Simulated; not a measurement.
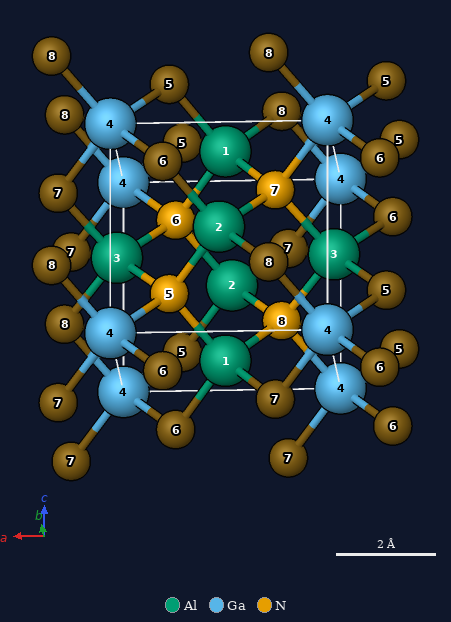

**Figure 1.** The input geometry (ball-and-stick view of the cell of the calculation, seen at an oblique angle; neighbours outside the cell are drawn fainter; atoms are numbered from 1 in the order of the input). An atom can appear more than once, as a periodic image. Near neighbours in the periodic cell (some may lie outside the picture): Al has 4 N at 1.89 Å; Ga has 4 N at 1.95 Å; N has 3 Al at 1.89 Å and 1 Ga at 1.95 Å.

# Single-point calculation, with input and output: Al₃GaN₄

The run: single-point calculation of Al₃GaN₄ (P-43m, 8 atoms in the cell). Method and program: DFT LDA, scalar-relativistic, plane waves, PAW, no spin polarisation.

The structure derives from a Materials Project entry. Figures and captions count atoms from 1; the log counts them from 0 in places.

**Input file**
```yaml
crystal:
  lattice:
    - [4.40143853, 0.0, 0.0]
    - [0.0, 4.40143853, 0.0]
    - [0.0, 0.0, 4.40143853]
  atoms:
    - { symbol: Al, position: [0.5, 0.5, 0.0] }
    - { symbol: Al, position: [0.5, 0.0, 0.5] }
    - { symbol: Al, position: [0.0, 0.5, 0.5] }
    - { symbol: Ga, position: [0.0, 0.0, 0.0] }
    - { symbol: "N", position: [0.74416343, 0.74416343, 0.25583657] }
    - { symbol: "N", position: [0.74416343, 0.25583657, 0.74416343] }
    - { symbol: "N", position: [0.25583657, 0.74416343, 0.74416343] }
    - { symbol: "N", position: [0.25583657, 0.25583657, 0.25583657] }
basis:
  ecutwfc: 420
kpoints:
  mp_grid: { grid: [4, 4, 4] }
hamiltonian:
  xc: lda
scf:
  occupations: { method: gaussian, width: 0.1 }
output:
  forces: true
  stress: true
  eigenvalues: true
```

Launch command:
```bash
dft run input.yaml --threads 4 --pin off --max-ram 12288MiB --backend cpu --events-out ev --progress --plain --runs-dir out
```

**The program's output**
```
Engine: dft, x86_64-unknown-linux-gnu
Pseudopotentials: kind: paw
Pseudopotential: Al, paw, valence charge 3, recommended cutoff 420 eV (normal), Al.paw
Pseudopotential: Ga, paw, valence charge 13, recommended cutoff 420 eV (normal), Ga.paw
Pseudopotential: N, paw, valence charge 5, recommended cutoff 420 eV (normal), N.paw
Functional definition: SPW92
  exchange = slater_x
  correlation = pw_c
Crystal: 8 atoms, lattice volume = 85.268 Å³
Basis set: ecut = 420 eV, 1743 PW (Γ)
Bands: 29, of which v1, the nominal top of the filled ones, is band 21 counted from 1 (20 counted from 0)
Symmetry: 24 space group operations
Space group: P-43m (ITA 215), of the structure as read, at distance tolerance 4.4e-5 Å
k-points: 10 of 64 (time reversal used)
Non-local potential: Al, projectors of the file, l = 0: 2, l = 1: 2, l = 2: 1
Non-local potential: Ga, projectors of the file, l = 0: 2, l = 1: 2, l = 2: 3, l = 3: 1
Non-local potential: N, projectors of the file, l = 0: 2, l = 1: 2, l = 2: 1
PAW form: soft (Blöchl's): semilocal exchange-correlation on the pseudo side does not see the compensation charge
PAW frozen core: Al, regenerated for the run's functional, and the local potential with it (the file was generated under x = pbe(κ = 0.804, μ = 0.2195149727645171), c = pbe(β = 0.06672455060314922))
PAW frozen core: Ga, regenerated for the run's functional, and the local potential with it (the file was generated under x = pbe(κ = 0.804, μ = 0.2195149727645171), c = pbe(β = 0.06672455060314922))
PAW frozen core: N, regenerated for the run's functional, and the local potential with it (the file was generated under x = pbe(κ = 0.804, μ = 0.2195149727645171), c = pbe(β = 0.06672455060314922))
PAW one-centre angular grid: Al, 110 points (default); XC on 64 Gauss nodes
PAW one-centre angular grid: Ga, 590 points (default); XC on 64 Gauss nodes
PAW one-centre angular grid: N, 110 points (default); XC on 64 Gauss nodes
Initial density: superposition of atomic densities (neutral atoms: chi_scale 0, normalization atom), corrected by the library's trained network
Initial wavefunctions: pseudopotential atomic-orbital guess
Functional: x = slater, c = lda
SCF iter   1: F=—  HF=-6751.518322 eV  |F-HF|=—  |Δ(HF+E_count)|=         —  Δρ=1.03e-2  dr2=9.42e-2  ethr=1.77e-3  ⟨swp⟩=6.3  Hψ=1385  notcnv=0
preconditioner: auto → Resta (q_TF=auto, 2.425 Å⁻¹)  ε∞=4.2  [insulator: Δε(μ)=3.237 eV  Ē_g=14.626 eV  σ=0.100 eV  W_gap=1.00  n_scr=18 (ndim 8)  ℏωp=26.1 eV  f_vac=0.000  D(μ)=0.00/eV (n_scr^D=0)  ε∞_Penn≈4.2]
SCF iter   2: F=—  HF=-6751.491362 eV  |F-HF|=—  |Δ(HF+E_count)|=   2.70e-2  Δρ=3.24e-3  dr2=4.45e-3  ethr=2.24e-4  ⟨swp⟩=2.6  Hψ=540  notcnv=0  defer=7
SCF iter   3: F=—  HF=-6751.489942 eV  |F-HF|=—  |Δ(HF+E_count)|=   1.42e-3  Δρ=1.43e-3  dr2=9.50e-4  ethr=1.06e-5  ⟨swp⟩=1.1  Hψ=252  notcnv=0  defer=4
automatic band count: iteration 3 solves 28 bands in place of 29: the levels show a gap, and the empty bands left out lie too high to hold charge; the band table lists the bands solved (type scf.n_extra_bands for more)
SCF iter   4: F=—  HF=-6751.489583 eV  |F-HF|=—  |Δ(HF+E_count)|=   3.59e-4  Δρ=1.11e-4  dr2=5.38e-6  ethr=2.26e-6  ⟨swp⟩=2.7  Hψ=414  notcnv=0  defer=4
SCF iter   5: F=—  HF=-6751.489581 eV  |F-HF|=—  |Δ(HF+E_count)|=   1.90e-6  Δρ=1.15e-5  dr2=7.33e-8  ethr=1.28e-8  ⟨swp⟩=2.6  Hψ=449  notcnv=0  defer=4
SCF iter   6: F=-6751.489581 eV  HF=-6751.489581 eV  |F-HF|=3.78e-9  |Δ(HF+E_count)|=   1.01e-8  Δρ=2.25e-6  dr2=2.19e-9  ethr=1.75e-10  ⟨swp⟩=7.7  Hψ=1227  notcnv=0
SCF 1 converged in 6 iterations: F = -6751.489581 eV  dr2 = 2.19e-9
  greatest PAW one-centre occupation: 0.996 electrons in one spin orbital (limit 2), on the Ga atom at site 3 (counted from 0), in its partial waves of l = 2
SCF converged after 6 iterations
Free energy (F): -6751.489581 eV
Harris-Foulkes:  -6751.489581 eV  (|F-HF|=3.78e-9)
Internal energy: -6751.489581 eV  (E = F + TS)
E sigma→0 (E₀):  -6751.489581 eV
Fermi energy:    9.031963 eV
--- Per-component energies (eV) ---
  E_band       = 14.550078
  E_kinetic    = 722.890001
  E_local      = -3069.476607  (includes V_loc(G=0)·N_el)
  E_nonlocal   = 650.012023
  E_hartree    = 1341.238885
  E_xc         = -429.282818
  E_vxc        = -456.525201  (∫ρ·V_xc dr)
  E_paw        = -3720.930629  (= ΣΔE_a)
  E_vpaw       = -514.826281  (= ΣTr[D̂ρ^β])
  E_aug_tail   = 0.000300  (compensation charges beyond the density's cutoff)
  E_ewald      = -2248.156541
  E_core_change = 2.215806  (= ΣΔE_core)
  E_smearing   = -0.000000  (= −TS)
  E_closure    = 0.000000  (closes the sum)
  Σ components = -6751.489581   (vs F -6751.489581, Δ=0.00e0)
--- Forces (eV/Å), atoms counted from 1 ---
  atom   1  Al    -0.00000000     0.00000000     0.00000000
  atom   2  Al    -0.00000000     0.00000000     0.00000000
  atom   3  Al    -0.00000000     0.00000000     0.00000000
  atom   4  Ga    -0.00000000     0.00000000     0.00000000
  atom   5  N      0.07986856     0.07986856    -0.07986856
  atom   6  N      0.07986856    -0.07986856     0.07986856
  atom   7  N     -0.07986856     0.07986856     0.07986856
  atom   8  N     -0.07986856    -0.07986856    -0.07986856
  max |Σ_I F_I| component: 1.11e-16 eV/Å
--- Stress (GPa, compression-positive) ---
       -4.268721       0.000000       0.000000
        0.000000      -4.268721      -0.000000
        0.000000      -0.000000      -4.268721
  P = ⅓ Tr σ = -4.2687 GPa (-42.687 kbar)
--- Band table (eV; the first three rows and the last of 10) ---
  k-point 0: bands = ["-7.6930", "-6.1088", "-6.1088", "-6.1088", "-5.4699", "-5.4699", "-4.2684", "-4.2684", "-4.2684", "1.5385", "2.4568", "2.4568", "5.3391", "5.3391", "5.3391", "5.3667", "5.3667", "5.3667", "7.3438", "7.3438", "7.3438", "10.7202", "10.7202", "10.7202", "10.8780", "14.1884", "15.8716", "15.8716"]
  k-point 1: bands = ["-7.4104", "-6.1968", "-6.1239", "-6.1239", "-5.4672", "-5.4594", "-4.7607", "-4.2133", "-4.2133", "2.0061", "2.7467", "2.9900", "4.6553", "4.8274", "4.8305", "4.8305", "5.6007", "5.6007", "6.2055", "7.0235", "7.0235", "11.4733", "11.9307", "11.9307", "12.1363", "14.9688", "16.4984", "16.8146"]
  k-point 2: bands = ["-6.8221", "-6.5787", "-6.1386", "-6.1386", "-5.4645", "-5.4327", "-5.2430", "-4.1576", "-4.1576", "2.7063", "3.2967", "3.6442", "4.0498", "4.1984", "4.4140", "4.4140", "4.7296", "6.1341", "6.1341", "6.4037", "6.4037", "12.9244", "12.9699", "13.4223", "13.4223", "15.6814", "16.9426", "18.3272"]
  k-point 9: bands = ["-6.4044", "-6.4044", "-6.4044", "-5.7013", "-5.4334", "-5.4334", "-4.5853", "-4.5853", "-4.5853", "0.6917", "1.3440", "1.3440", "1.3440", "6.6199", "6.6199", "6.6199", "6.7445", "6.7445", "6.9686", "6.9686", "6.9686", "12.7717", "14.2791", "14.2791", "14.2791", "16.7412", "16.9394", "16.9394"]
```

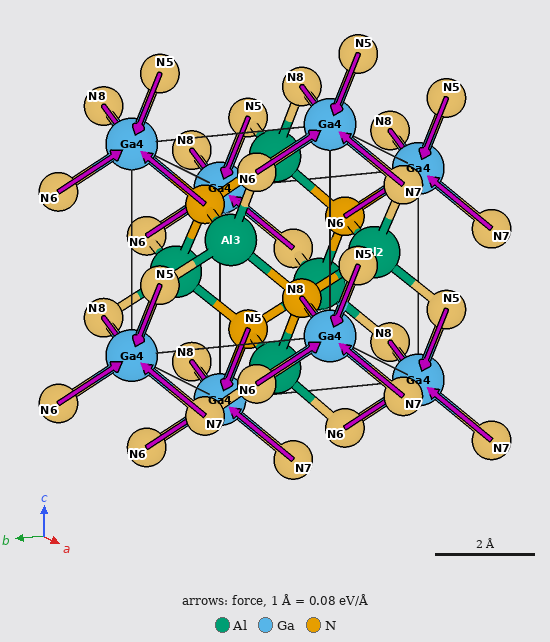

**Figure 2.** Forces on the atoms as pink arrows (ball-and-stick view of the cell of the calculation, seen at an oblique angle; neighbours outside the cell are drawn fainter; atoms are numbered from 1 in the order of the input). The largest act on all 4 N atoms (0.14 eV/Å). The geometry is not a stationary point of this energy.

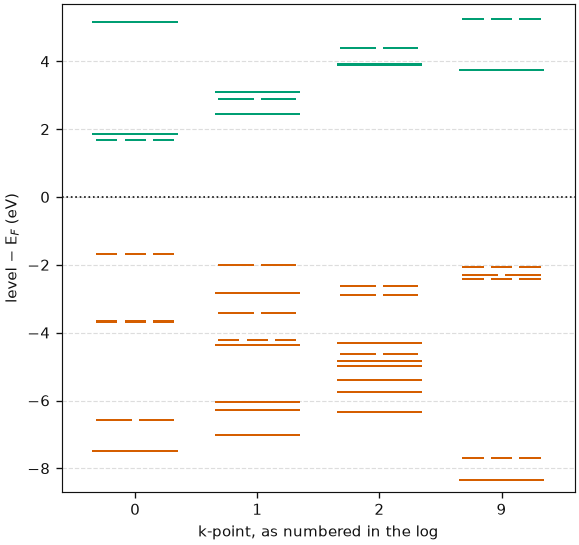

**Figure 3.** Kohn–Sham levels near the Fermi level (dotted) at the few k-points that the log prints; levels within 0.02 eV of each other stand side by side. Among these points the highest filled and lowest empty levels are 3.38 eV apart, which is the gap on the mesh.

**Summary**

- outcome: converged
- space group (tolerance 0.01 Å): P-43m (215)
- electrons treated: 42
- free energy: −6751.4896 eV
- Fermi energy: 9.032 eV
- gap on the k-point mesh: 3.38 eV
- pressure: −4.27 GPa
- largest force (length of the vector): 0.138 eV/Å
- hardware: 4 threads of Oxide Virtual Turin-like (Zen 5), 32 GiB of memory available, shared host
- wall time: 1.1 s (CPU time 2.7 s)
- peak memory: 0.36 GiB
